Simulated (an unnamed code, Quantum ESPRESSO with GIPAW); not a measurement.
# 17O assignment in La2O3

The values are calculated: DFT, PBEsol, plane-wave PAW (pslibrary 1.0.0 recipes), scalar-relativistic, GIPAW shieldings (Quantum ESPRESSO with GIPAW, a patched development version); field gradients by the unnamed code. Shieldings are without the macroscopic shape term, which is common to all sites.

```
CELL_PARAMETERS angstrom
3.93078 0.00000 0.00000
-1.96539 3.40415 0.00000
0.00000 0.00000 6.11195
ATOMIC_POSITIONS crystal
La 0.33333 0.66667 0.24711
La 0.66667 0.33333 0.75289
O 0.00000 0.00000 0.00000
O 0.33333 0.66667 0.64555
O 0.66667 0.33333 0.35445
```

The cell is a computed entry of the Materials Project; it need not be the form that is stable at ambient conditions. The coordinates shown are those after relaxation (atoms relaxed).

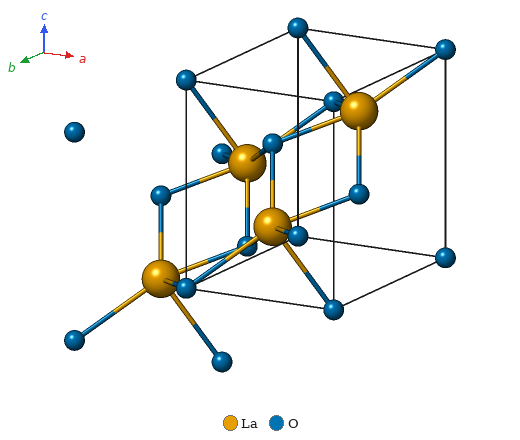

The structure (lanthanum orange, oxygen blue). Bonds to atoms that aren't drawn are left out. 1×2×1 cells are drawn. Some periodic images of atoms are drawn too.

The O sites:

```csv
site,atom no.,atoms in cell,site symmetry,surroundings,bonds (Å)
O(1),3,1,-3m,bound to La6,2.726
O(2),4,2,3m,bound to La4,2.36 to 2.44
```

The lines, in order of position:

| line | σ_iso (ppm) | relative area | span (ppm) | skew | \|C_Q\| (MHz) | η_Q |
| --- | --- | --- | --- | --- | --- | --- |
| A | -385.2 | 1 | 99.2 | 1.00 | 0.52 | 0.00 |
| B | -468.1 | 2 | 193.3 | -1.00 | 0.50 | 0.00 |

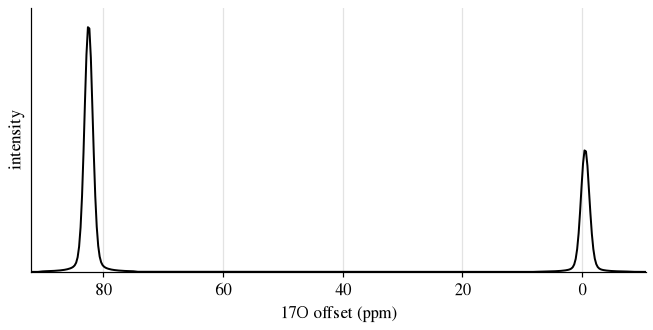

Simulated spectrum: 17O fast MAS, 9.4 T (54.3 MHz), central transition to second order, lines broadened by 1.5 ppm; the axis counts ppm from the isotropic position of the most shielded site, as −Δσ; rigid lattice, with dipolar and J couplings and satellite transitions left out. Most prominent maxima (ppm: height): 82.6: 1.00, -0.4: 0.50.

Q: Assign the lines to the sites.

The calculated assignment is A is O(1) (bound to La6); B is O(2) (bound to La4). The areas settle A and B, whose multiplicities are unique.

Measured cost of this study's runs, whether or not they are used above (La2O3, 5 atoms, k-mesh 5×5×3), on shared hosts:

| program | run | level | cutoff | hardware | runs | wall time |
| --- | --- | --- | --- | --- | --- | --- |
| unnamed code | SCF and fields at the nuclei | PBEsol | 420 eV | 4 threads of Arm Neoverse V2 | 1 | 1.2 s |

Each time is that of one step. Some steps read the files of earlier runs, which need not all be listed here.

[Banner, clock, file and message-heading lines were taken out of the pw.x and gipaw.x logs.]

[Logs are printed without paths, hosts, clocks, repeated set-up lines and the standing remarks that a program may print on its own settings, such as how far it seeks lower states.]

[Hosts, paths, dates, database ids (printed as entryN), source tags and the programs' standing remarks are cut or masked in the printed files.]

[This study's Quantum ESPRESSO runs used a patched development version (8.0dev).]
